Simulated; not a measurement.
# An interface of Au on ZnSe, part 3 of 4

The task, for ZnSe: strain Au to the base's plane, then build the interface, and read its line-up and energy.

DFT LDA, scalar-relativistic, plane waves, PAW. The steps go on from the part before.

### Step 10. The interface relaxed

The input, input.yaml:

```yaml
crystal:
  lattice:
    - [3.9368363058, 0.0, 0.0]
    - [0.0, 3.9368363058, 0.0]
    - [0.0, 0.0, 15.5518176025]
  atoms:
    - { symbol: Se, position: [0.5, 0.0, 0.0321505828] }
    - { symbol: Zn, position: [-0.5, -0.5, 0.1216502066] }
    - { symbol: Se, position: [0.0, -0.5, 0.2111498303] }
    - { symbol: Zn, position: [-1.0, -1.0, 0.3006494541] }
    - { symbol: Se, position: [-0.5, -1.0, 0.3901490779] }
    - { symbol: Zn, position: [-1.5, -1.5, 0.4796487016] }
    - { symbol: Au, position: [-1.5, -1.5, 0.649403779] }
    - { symbol: Au, position: [-1.0, -1.0, 0.649403779] }
    - { symbol: Au, position: [-2.0021188321, -1.5, 0.7857996843] }
    - { symbol: Au, position: [-1.5021188321, -1.0, 0.7857996843] }
    - { symbol: Au, position: [-2.5042376643, -1.5, 0.9221955895] }
    - { symbol: Au, position: [-2.0042376643, -1.0, 0.9221955895] }
basis:
  ecutwfc: 420
kpoints:
  mp_grid: { grid: [9, 9, 2] }
hamiltonian:
  xc: lda
scf:
  occupations: { method: gaussian, width: 0.1 }
output:
  forces: true
  stress: true
  eigenvalues: true
  populations: true
  write_density: true
  write_potential: true
  elf: true
  volumetric_format: npy
relax:
  adjacent_minimum: "off"
  f_tol: 0.02
  max_steps: 70
  cell: { fix: [a, b, gamma, alpha, beta], stress_tol: 0.15 }
```

Launch:

```console
$ dft run input.yaml --threads 4 --pin off --max-ram 8192MiB --backend cpu --events-out ev --progress --plain --runs-dir out
```

Output:

```text
Warning: RAYON_NUM_THREADS=4 ignored (pool sized by the plan → 4); use --threads N
Engine: dft, aarch64-unknown-linux-gnu
Pseudopotentials: kind: paw
Pseudopotential: Se, paw, valence charge 16, recommended cutoff 420 eV (normal), Se.paw
Pseudopotential: Zn, paw, valence charge 12, recommended cutoff 420 eV (normal), Zn.paw
Pseudopotential: Au, paw, valence charge 19, recommended cutoff 420 eV (normal), Au.paw
Functional definition: SPW92
  exchange = slater_x
  correlation = pw_c
Crystal: 12 atoms, lattice volume = 241.033 Å³
Basis set: ecut = 420 eV, 4731 PW (Γ)
Bands: 119, of which v1, the nominal top of the filled ones, is band 99 counted from 1 (98 counted from 0)
Symmetry: 2 space group operations
Space group: Pm (ITA 6), of the structure as read, at distance tolerance 6.2e-5 Å
k-points: 50 of 162 (time reversal used)
Non-local potential: Se, projectors of the file, l = 0: 2, l = 1: 2, l = 2: 3, l = 3: 1
Non-local potential: Zn, projectors of the file, l = 0: 2, l = 1: 2, l = 2: 3, l = 3: 1
Non-local potential: Au, projectors of the file, l = 0: 3, l = 1: 2, l = 2: 2, l = 3: 1
PAW form: soft (Blöchl's): semilocal exchange-correlation on the pseudo side does not see the compensation charge
PAW frozen core: Se, regenerated for the run's functional, and the local potential with it (the file was generated under x = pbe(κ = 0.804, μ = 0.2195149727645171), c = pbe(β = 0.06672455060314922))
PAW frozen core: Zn, regenerated for the run's functional, and the local potential with it (the file was generated under x = pbe(κ = 0.804, μ = 0.2195149727645171), c = pbe(β = 0.06672455060314922))
PAW frozen core: Au, regenerated for the run's functional, and the local potential with it (the file was generated under x = pbe(κ = 0.804, μ = 0.2195149727645171), c = pbe(β = 0.06672455060314922))
PAW one-centre angular grid: Se, 590 points (default); XC on 64 Gauss nodes
PAW one-centre angular grid: Zn, 590 points (default); XC on 64 Gauss nodes
PAW one-centre angular grid: Au, 590 points (default); XC on 64 Gauss nodes
Initial density: superposition of atomic densities (neutral atoms: chi_scale 0, normalization atom), corrected by the library's trained network
Initial wavefunctions: pseudopotential atomic-orbital guess
Functional: x = slater, c = lda
SCF iter   1: F=—  HF=-103079.312464 eV  |F-HF|=—  |Δ(HF+E_count)|=         —  Δρ=7.23e-3  dr2=3.65e-1  ethr=1.77e-3  ⟨swp⟩=5.4  Hψ=21030  notcnv=0  defer=133
preconditioner: auto → LDOS  [metal: Δε(μ)=0.017 eV  Ē_g=10.142 eV  σ=0.100 eV  W_gap=0.09  n_scr=84 (ndim 8)  ℏωp=26.2 eV  f_vac=0.109  D(μ)=3.91/eV (n_scr^D=20)  β→1.0]
SCF iter   2: F=—  HF=-103079.294295 eV  |F-HF|=—  |Δ(HF+E_count)|=   1.82e-2  Δρ=5.17e-3  dr2=7.24e-2  ethr=1.85e-4  ⟨swp⟩=2.4  Hψ=9822  notcnv=0  defer=660
SCF iter   3: F=—  HF=-103079.276200 eV  |F-HF|=—  |Δ(HF+E_count)|=   1.81e-2  Δρ=2.90e-3  dr2=2.14e-2  ethr=3.66e-5  ⟨swp⟩=2.0  Hψ=10072  notcnv=0  defer=660
SCF iter   4: F=—  HF=-103079.270351 eV  |F-HF|=—  |Δ(HF+E_count)|=   5.85e-3  Δρ=9.59e-4  dr2=5.23e-3  ethr=1.08e-5  ⟨swp⟩=2.0  Hψ=9021  notcnv=0  defer=241
SCF iter   5: F=—  HF=-103079.269441 eV  |F-HF|=—  |Δ(HF+E_count)|=   9.10e-4  Δρ=2.09e-4  dr2=5.29e-4  ethr=2.64e-6  ⟨swp⟩=2.2  Hψ=7896  notcnv=0  defer=241
SCF iter   6: F=—  HF=-103079.269397 eV  |F-HF|=—  |Δ(HF+E_count)|=   4.40e-5  Δρ=8.09e-5  dr2=2.22e-5  ethr=2.67e-7  ⟨swp⟩=1.9  Hψ=5712  notcnv=0  defer=241
SCF iter   7: F=—  HF=-103079.269885 eV  |F-HF|=—  |Δ(HF+E_count)|=   4.88e-4  Δρ=2.21e-5  dr2=1.45e-6  ethr=1.12e-8  ⟨swp⟩=2.0  Hψ=8424  notcnv=0  defer=241
SCF iter   8: F=—  HF=-103079.269885 eV  |F-HF|=—  |Δ(HF+E_count)|=   1.53e-7  Δρ=1.21e-5  dr2=3.05e-7  ethr=7.32e-10  ⟨swp⟩=2.0  Hψ=8953  notcnv=0  defer=241
SCF iter   9: F=-103079.269885 eV  HF=-103079.269885 eV  |F-HF|=3.73e-8  |Δ(HF+E_count)|=   7.41e-8  Δρ=3.86e-6  dr2=4.23e-8  ethr=5.05e-11  ⟨swp⟩=15.3  Hψ=50322  notcnv=0
SCF 1 converged in 9 iterations: F = -103079.269885 eV  dr2 = 4.23e-8
relax step   1: F+E_penalty+E_count = -103079.26988473 eV  Δ(F+E_penalty+E_count) = +0.000e0 eV  max|allowed force component| = 1.379e0 eV/Å  Δτ_max = 0.0000 Å  P = +0.683 GPa  Ω = 241.033 Å³  fix = [a, b, alpha, beta, gamma]  reactions: a +1.295, b +0.933 GPa; beta -0.017 GPa/rad  (9 SCF iters, dr2 threshold 1.00e-7 eV, accepted)
[... from here on, the SCF cycles and remarks between the steps are left out ...]
relax step   2: F+E_penalty+E_count = -103079.70005264 eV  Δ(F+E_penalty+E_count) = -4.302e-1 eV  max|allowed force component| = 1.132e0 eV/Å  Δτ_max = 0.1939 Å  P = +0.033 GPa  Ω = 239.257 Å³  energy of the carried Pulay correction = +4.791e-4 eV  fix = [a, b, alpha, beta, gamma]  reactions: a -0.455, b -1.245 GPa; beta -0.028 GPa/rad  (8 SCF iters, dr2 threshold 1.20e-6 eV, accepted)
relax step   3: F+E_penalty+E_count = -103079.76056114 eV  Δ(F+E_penalty+E_count) = -6.051e-2 eV  max|allowed force component| = 5.549e-1 eV/Å  Δτ_max = 0.0851 Å  P = -0.805 GPa  Ω = 241.011 Å³  energy of the carried Pulay correction = +5.839e-6 eV  fix = [a, b, alpha, beta, gamma]  reactions: a -0.504, b -1.513 GPa; beta -0.021 GPa/rad  (7 SCF iters, dr2 threshold 1.20e-6 eV, accepted)
relax step   4: F+E_penalty+E_count = -103079.77978682 eV  Δ(F+E_penalty+E_count) = -1.923e-2 eV  max|allowed force component| = 1.187e-1 eV/Å  Δτ_max = 0.0421 Å  P = -1.075 GPa  Ω = 241.112 Å³  energy of the carried Pulay correction = -2.144e-5 eV  fix = [a, b, alpha, beta, gamma]  reactions: a -1.033, b -1.873 GPa; beta -0.006 GPa/rad  (6 SCF iters, dr2 threshold 1.20e-6 eV, accepted)
relax step   5: F+E_penalty+E_count = -103079.78804254 eV  Δ(F+E_penalty+E_count) = -8.256e-3 eV  max|allowed force component| = 2.409e-1 eV/Å  Δτ_max = 0.1512 Å  P = -0.916 GPa  Ω = 240.716 Å³  energy of the carried Pulay correction = +8.511e-5 eV  fix = [a, b, alpha, beta, gamma]  reactions: a -0.844, b -1.854 GPa; beta +0.471 GPa/rad  (8 SCF iters, dr2 threshold 8.81e-7 eV, accepted)
relax step   6: F+E_penalty+E_count = -103079.80798655 eV  Δ(F+E_penalty+E_count) = -1.994e-2 eV  max|allowed force component| = 3.240e-1 eV/Å  Δτ_max = 0.1737 Å  P = -0.871 GPa  Ω = 240.211 Å³  energy of the carried Pulay correction = +2.214e-4 eV  fix = [a, b, alpha, beta, gamma]  reactions: a -0.712, b -1.944 GPa; beta +1.062 GPa/rad  (7 SCF iters, dr2 threshold 1.20e-6 eV, accepted)
relax step   7: F+E_penalty+E_count = -103079.82977453 eV  Δ(F+E_penalty+E_count) = -2.179e-2 eV  max|allowed force component| = 3.354e-1 eV/Å  Δτ_max = 0.0694 Å  P = -0.937 GPa  Ω = 239.894 Å³  energy of the carried Pulay correction = +3.069e-4 eV  fix = [a, b, alpha, beta, gamma]  reactions: a -0.785, b -2.052 GPa; beta +1.301 GPa/rad  (6 SCF iters, dr2 threshold 1.20e-6 eV, accepted)
relax step   8: F+E_penalty+E_count = -103079.89402917 eV  Δ(F+E_penalty+E_count) = -6.425e-2 eV  max|allowed force component| = 4.805e-1 eV/Å  Δτ_max = 0.2000 Å  P = -0.977 GPa  Ω = 238.779 Å³  energy of the carried Pulay correction = +6.087e-4 eV  fix = [a, b, alpha, beta, gamma]  reactions: a -0.671, b -2.207 GPa; beta +1.924 GPa/rad  (7 SCF iters, dr2 threshold 1.20e-6 eV, accepted)
relax step   9: F+E_penalty+E_count = -103079.83597023 eV  Δ(F+E_penalty+E_count) = +5.806e-2 eV  max|allowed force component| = 6.784e-1 eV/Å  Δτ_max = 0.1964 Å  P = -0.800 GPa  Ω = 238.872 Å³  energy of the carried Pulay correction = +5.835e-4 eV  fix = [a, b, alpha, beta, gamma]  (7 SCF iters, dr2 threshold 1.20e-6 eV, rejected (line search))
relax step  10: F+E_penalty+E_count = -103079.96402125 eV  Δ(F+E_penalty+E_count) = -6.999e-2 eV  max|allowed force component| = 4.023e-1 eV/Å  Δτ_max = 0.0958 Å  P = -1.009 GPa  Ω = 237.902 Å³  energy of the carried Pulay correction = +8.473e-4 eV  fix = [a, b, alpha, beta, gamma]  reactions: a -0.709, b -2.220 GPa; beta +2.067 GPa/rad  (11 SCF iters, accepted)
relax step  11: F+E_penalty+E_count = -103080.04548233 eV  Δ(F+E_penalty+E_count) = -8.146e-2 eV  max|allowed force component| = 2.597e-1 eV/Å  Δτ_max = 0.0969 Å  P = -1.007 GPa  Ω = 237.034 Å³  energy of the carried Pulay correction = +1.084e-3 eV  fix = [a, b, alpha, beta, gamma]  reactions: a -0.737, b -2.100 GPa; beta +2.026 GPa/rad  (7 SCF iters, dr2 threshold 1.20e-6 eV, accepted)
relax step  12: F+E_penalty+E_count = -103080.13112675 eV  Δ(F+E_penalty+E_count) = -8.564e-2 eV  max|allowed force component| = 3.316e-1 eV/Å  Δτ_max = 0.1458 Å  P = -0.757 GPa  Ω = 235.748 Å³  energy of the carried Pulay correction = +1.437e-3 eV  fix = [a, b, alpha, beta, gamma]  reactions: a -0.486, b -1.669 GPa; beta +2.054 GPa/rad  (8 SCF iters, dr2 threshold 1.20e-6 eV, accepted)
relax step  13: F+E_penalty+E_count = -103080.25166359 eV  Δ(F+E_penalty+E_count) = -1.205e-1 eV  max|allowed force component| = 3.247e-1 eV/Å  Δτ_max = 0.1933 Å  P = -0.552 GPa  Ω = 234.404 Å³  energy of the carried Pulay correction = +1.807e-3 eV  fix = [a, b, alpha, beta, gamma]  reactions: a -0.329, b -1.213 GPa; beta +2.133 GPa/rad  (8 SCF iters, dr2 threshold 1.20e-6 eV, accepted)
relax step  14: F+E_penalty+E_count = -103080.34323667 eV  Δ(F+E_penalty+E_count) = -9.157e-2 eV  max|allowed force component| = 1.065e-1 eV/Å  Δτ_max = 0.2000 Å  P = -0.569 GPa  Ω = 234.566 Å³  energy of the carried Pulay correction = +1.762e-3 eV  fix = [a, b, alpha, beta, gamma]  reactions: a -0.189, b -1.456 GPa; beta +1.846 GPa/rad  (8 SCF iters, dr2 threshold 1.20e-6 eV, accepted)
relax step  15: F+E_penalty+E_count = -103080.35512003 eV  Δ(F+E_penalty+E_count) = -1.188e-2 eV  max|allowed force component| = 1.363e-1 eV/Å  Δτ_max = 0.2000 Å  P = -0.791 GPa  Ω = 236.016 Å³  energy of the carried Pulay correction = +1.363e-3 eV  fix = [a, b, alpha, beta, gamma]  reactions: a -0.396, b -1.685 GPa; beta +1.077 GPa/rad  (9 SCF iters, dr2 threshold 7.09e-7 eV, accepted)
relax step  16: F+E_penalty+E_count = -103080.36090231 eV  Δ(F+E_penalty+E_count) = -5.782e-3 eV  max|allowed force component| = 1.075e-1 eV/Å  Δτ_max = 0.0556 Å  P = -0.833 GPa  Ω = 235.297 Å³  energy of the carried Pulay correction = +1.561e-3 eV  fix = [a, b, alpha, beta, gamma]  reactions: a -0.572, b -1.807 GPa; beta +1.259 GPa/rad  (7 SCF iters, dr2 threshold 1.16e-6 eV, accepted)
relax step  17: F+E_penalty+E_count = -103080.36348510 eV  Δ(F+E_penalty+E_count) = -2.583e-3 eV  max|allowed force component| = 3.550e-2 eV/Å  Δτ_max = 0.0221 Å  P = -0.630 GPa  Ω = 234.954 Å³  energy of the carried Pulay correction = +1.655e-3 eV  fix = [a, b, alpha, beta, gamma]  reactions: a -0.342, b -1.571 GPa; beta +1.252 GPa/rad  (7 SCF iters, dr2 threshold 7.22e-7 eV, accepted)
relax step  18: F+E_penalty+E_count = -103080.36362785 eV  Δ(F+E_penalty+E_count) = -1.427e-4 eV  max|allowed force component| = 5.725e-3 eV/Å  Δτ_max = 0.0067 Å  P = -0.663 GPa  Ω = 235.008 Å³  energy of the carried Pulay correction = +1.640e-3 eV  fix = [a, b, alpha, beta, gamma]  reactions: a -0.382, b -1.594 GPa; beta +1.255 GPa/rad  (7 SCF iters, dr2 threshold 7.88e-8 eV, accepted)
relax step  19: F+E_penalty+E_count = -103080.36202550 eV  Δ(F+E_penalty+E_count) = +1.602e-3 eV  max|allowed force component| = 5.828e-3 eV/Å  Δτ_max = 0.0000 Å  P = -0.663 GPa  Ω = 235.008 Å³  fix = [a, b, alpha, beta, gamma]  reactions: a -0.381, b -1.593 GPa; beta +1.256 GPa/rad  stress off target by 1.43e-2 GPa on what of the cell is left free  SCF on the basis re-selected at this cell (its energy is not comparable with the rows above)  (6 SCF iters)
basis re-selected at this cell: Δ(F+E_penalty+E_count) = +1.602e-3 eV, ΔP = -0.000 GPa vs the last step (what re-selecting the basis moved, of the pressure what is left beyond the Pulay correction that the steps carried, after the strain that the cell walked since its last selection, with what the two solves' SCF thresholds leave and, on support functions, any second-order correction that the steps lacked; it is no measure of the basis error at this ecutwfc). This SCF's stress stands 1.43e-2 GPa from its target on what of the cell is left free (relax.cell.stress_tol is 1.50e-1 GPa) and its largest allowed force component is 5.83e-3 eV/Å (relax.f_tol is 2.00e-2 eV/Å): within both
SCF converged after 6 iterations
Free energy (F): -103080.362026 eV
Harris-Foulkes:  -103080.362026 eV  (|F-HF|=6.69e-10)
Internal energy: -103080.342178 eV  (E = F + TS)
E sigma→0 (E₀):  -103080.352102 eV
Entropy (-TS):   -0.019848 eV (-1.654 meV/atom)
Fermi energy:    13.026057 eV
--- Per-component energies (eV) ---
  E_band       = -2814.382189
  E_kinetic    = 4387.939962
  E_local      = -36388.381407  (includes V_loc(G=0)·N_el)
  E_nonlocal   = 568.815915
  E_hartree    = 16740.359025
  E_xc         = -2079.797659
  E_vxc        = -2108.937619  (∫ρ·V_xc dr)
  E_paw        = -67289.083341  (= ΣΔE_a)
  E_vpaw       = -2754.539110  (= ΣTr[D̂ρ^β])
  E_aug_tail   = 0.004974  (compensation charges beyond the density's cutoff)
  E_ewald      = -19034.659464
  E_core_change = 14.459817  (= ΣΔE_core)
  E_smearing   = -0.019848  (= −TS)
  E_closure    = -0.000000  (closes the sum)
  Σ components = -103080.362026   (vs F -103080.362026, Δ=0.00e0)
--- Forces (eV/Å), atoms counted from 1 ---
  atom   1  Se    -0.00582976    -0.00000000    -0.00412084
  atom   2  Zn     0.00387836    -0.00000000     0.00435723
  atom   3  Se     0.00012203    -0.00000000     0.00109713
  atom   4  Zn    -0.00067176    -0.00000000    -0.00016676
  atom   5  Se     0.00083965    -0.00000000     0.00124602
  atom   6  Zn    -0.00073580     0.00000000    -0.00079282
  atom   7  Au     0.00033140     0.00000000     0.00087910
  atom   8  Au     0.00025000    -0.00000000     0.00159048
  atom   9  Au    -0.00321302    -0.00000000     0.00100067
  atom  10  Au     0.00160431     0.00000000     0.00376721
  atom  11  Au     0.00193784     0.00000000    -0.00417844
  atom  12  Au     0.00146794     0.00000000    -0.00466447
  max |Σ_I F_I| component: 1.88e-5 eV/Å
--- Stress (GPa, compression-positive) ---
       -0.381456      -0.000000      -1.255665
       -0.000000      -1.592915       0.000000
       -1.255665       0.000000      -0.014342
  P = ⅓ Tr σ = -0.6629 GPa (-6.629 kbar)
--- Band table (eV; the first three rows and the last of 50) ---
  k-point 0: bands = ["-92.8534", "-92.7980", "-92.7338", "-92.6927", "-92.6797", "-92.2617", "-44.2708", "-44.2517", "-44.1849", "-44.1496", "-44.1331", "-44.1102", "-44.0889", "-44.0816", "-44.0418", "-44.0410", "-44.0044", "-43.9908", "-43.9632", "-43.9558", "-43.9288", "-43.6142", "-43.5955", "-43.5524", "-34.9367", "-34.9360", "-34.9298", "-34.9110", "-34.9064", "-34.7134", "-34.7130", "-34.6982", "-34.6956", "-34.6955", "-34.6479", "-34.6373", "-34.5846", "-34.5250", "-34.5186", "-1.0752", "-0.6244", "-0.0655", "3.3785", "4.7702", "5.3078", "5.3920", "5.5273", "5.5314", "5.6135", "5.6400", "5.6676", "5.7144", "5.7243", "5.8851", "5.8983", "5.9418", "5.9549", "6.0257", "6.0894", "6.1325", "6.2028", "6.2132", "6.2474", "6.5335", "6.5472", "6.7837", "6.8391", "7.3861", "7.5241", "7.8770", "7.8922", "8.4944", "8.7710", "8.8502", "8.9354", "9.1274", "9.5599", "9.6464", "9.6978", "9.7927", "9.9617", "10.2315", "10.2816", "10.3294", "10.3852", "10.5772", "10.6626", "10.8384", "10.8689", "11.0225", "11.3279", "11.4905", "11.5572", "11.5964", "11.6989", "11.9199", "11.9464", "12.1513", "12.6390", "14.6323", "15.0951", "15.2897", "15.4825", "15.8686", "16.0403", "16.8251", "17.3719", "17.6506", "17.9343", "18.3969", "18.7849", "19.0828", "19.4766", "19.7563", "20.3554", "20.3749", "20.4909", "21.1309", "21.2758"]
[... 3 lines left out ...]
--- Relaxed structure (18 steps of the walk, 17 accepted, 1 SCFs on fresh bases) ---
  F+E_penalty+E_count = -103080.36202550 eV   max|allowed force component| = 5.828e-3 eV/Å   (the final SCF, on the basis selected at the relaxed cell)
  cell:  # Å, volume = 235.0077 Å³
    - [3.9368363058, 0.0, -1.4872112726297624e-111]
    - [0.0, 3.9368363058, 0.0]
    - [-5.874980987714697e-111, 0.0, 15.163080498729462]
  atoms:
    - { symbol: Se, position: [0.5558716615335455, 0.0, 0.05154085801819233] }
    - { symbol: Zn, position: [-0.27771698875745443, -0.5, 0.13319738824733182] }
    - { symbol: Se, position: [0.2129160150905446, -0.5, 0.2287251414991237] }
    - { symbol: Zn, position: [-0.7846313730490555, -1.0, 0.3190638375968338] }
    - { symbol: Se, position: [-0.2797665887699968, -1.0, 0.4126352964311722] }
    - { symbol: Zn, position: [-1.2389944073245436, -1.5, 0.5082845461669261] }
    - { symbol: Au, position: [-1.731960595183269, -1.5, 0.6220832692184944] }
    - { symbol: Au, position: [-1.229401544785442, -1.0, 0.628191905742133] }
    - { symbol: Au, position: [-2.202109502873856, -1.5, 0.7658348080202532] }
    - { symbol: Au, position: [-1.7046321322786058, -1.0, 0.7682830725816276] }
    - { symbol: Au, position: [-2.6715756716213033, -1.5, 0.9063409798402368] }
    - { symbol: Au, position: [-2.1607118647805623, -1.0, 0.9060148555376759] }
--- Löwdin populations: 12 sites ---
  site symbol       q [e]
     0     Se     16.7648
     1     Zn     10.7873
     2     Se     16.9878
     3     Zn     10.7706
     4     Se     16.9772
     5     Zn     10.9622
     6     Au     19.0129
     7     Au     18.8912
     8     Au     18.8332
     9     Au     18.8341
    10     Au     18.8021
    11     Au     18.7106
  spilling = 0.008414 (of n_electrons = 198.000000)
```

Wall time 34 min (4 threads of Arm Neoverse N1, shared host); peak memory 1.6 GiB.

Relaxation path:

| step | energy from step 1 (eV/cell) | largest force component (eV/Å) | pressure (GPa) | volume (Å³) |
| --- | --- | --- | --- | --- |
| 1 | 0.0000 | 1.3794 | 0.68 | 241.03 |
| 2 | -0.4302 | 1.1324 | 0.03 | 239.26 |
| 3 | -0.4907 | 0.5549 | -0.80 | 241.01 |
| 4 | -0.5099 | 0.1187 | -1.08 | 241.11 |
| 5 | -0.5182 | 0.2409 | -0.92 | 240.72 |
| 6 | -0.5381 | 0.3240 | -0.87 | 240.21 |
| 7 | -0.5599 | 0.3354 | -0.94 | 239.89 |
| 8 | -0.6241 | 0.4805 | -0.98 | 238.78 |
| 9 | -0.5661 | 0.6784 | -0.80 | 238.87 |
| 10 | -0.6941 | 0.4023 | -1.01 | 237.90 |
| 11 | -0.7756 | 0.2597 | -1.01 | 237.03 |
| 12 | -0.8612 | 0.3316 | -0.76 | 235.75 |
| 13 | -0.9818 | 0.3247 | -0.55 | 234.40 |
| 14 | -1.0734 | 0.1065 | -0.57 | 234.57 |
| 15 | -1.0852 | 0.1363 | -0.79 | 236.02 |
| 16 | -1.0910 | 0.1075 | -0.83 | 235.30 |
| 17 | -1.0936 | 0.0355 | -0.63 | 234.95 |
| 18 | -1.0937 | 0.0057 | -0.66 | 235.01 |
| 19 | -1.0921 | 0.0058 | -0.66 | 235.01 |

Step 1 is the start. Step 19 repeats the geometry before it on a plane-wave basis chosen anew for that cell, so its energy need not be comparable with the rows above. Step 9 was tried and not accepted.

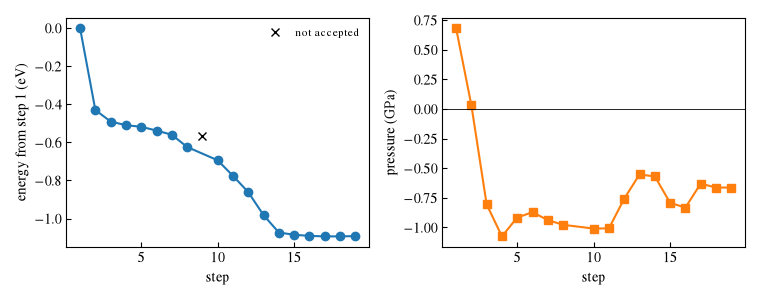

Energy and pressure along the relaxation.

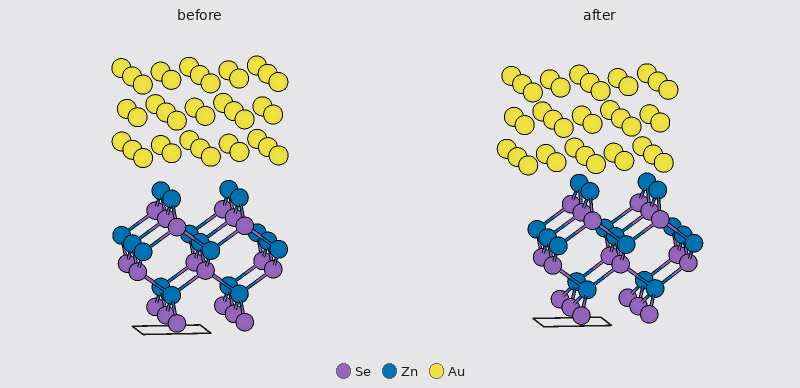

Before and after, at one scale.

|  | before | after | change |
| --- | --- | --- | --- |
| a (Å) | 3.937 | 3.937 | 0.0 % |
| b (Å) | 3.937 | 3.937 | 0.0 % |
| c (Å) | 15.552 | 15.163 | -2.5 % |
| volume (Å³/atom) | 20.09 | 19.58 | -2.5 % |
| shortest distance (Å) | 2.411 | 2.398 | -0.5 % |
| space group (0.01 Å) | Pm | Pm | same |

The run keeps the 2 symmetry operations of the start, so it could not have lowered the symmetry.

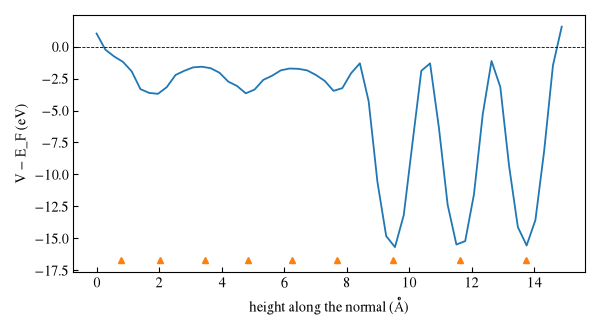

Plane-averaged electrostatic potential energy of an electron across the stack, counted from the Fermi level; triangles mark the atomic planes.

Site by site:

```tsv
atom	Löwdin electrons
Se1	16.76
Zn2	10.79
Se3	16.99
Zn4	10.77
Se5	16.98
Zn6	10.96
Au7	19.01
Au8	18.89
Au9	18.83
Au10	18.83
Au11	18.80
Au12	18.71
```

The Löwdin counts miss 1.67 of the 198 electrons, which the atomic orbitals do not span, so they are no charges.

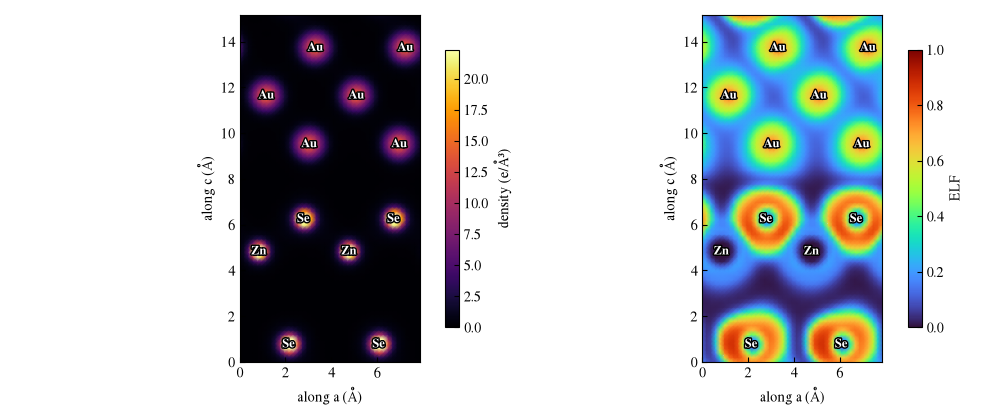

Density (left) and ELF (right) in a lattice plane of the grid's cell (edges 3.94 and 15.16 Å, at 0.000 of the third edge), which holds Se and Zn and Au. Only atoms in the plane are labelled; the density scale stops at 22.33 e/Å³. Both are smooth fields of the valence electrons: close to the nuclei they are not physical.

The highest ELF values outside the cores: 0.87 beside Se, off the lines to its neighbours, 0.8 Å from Se; 0.84 on the Se–Zn line, 0.9 Å from Se; 0.82 in the shell around Se, 0.8 Å from Se.

[end of part 3 of 4]
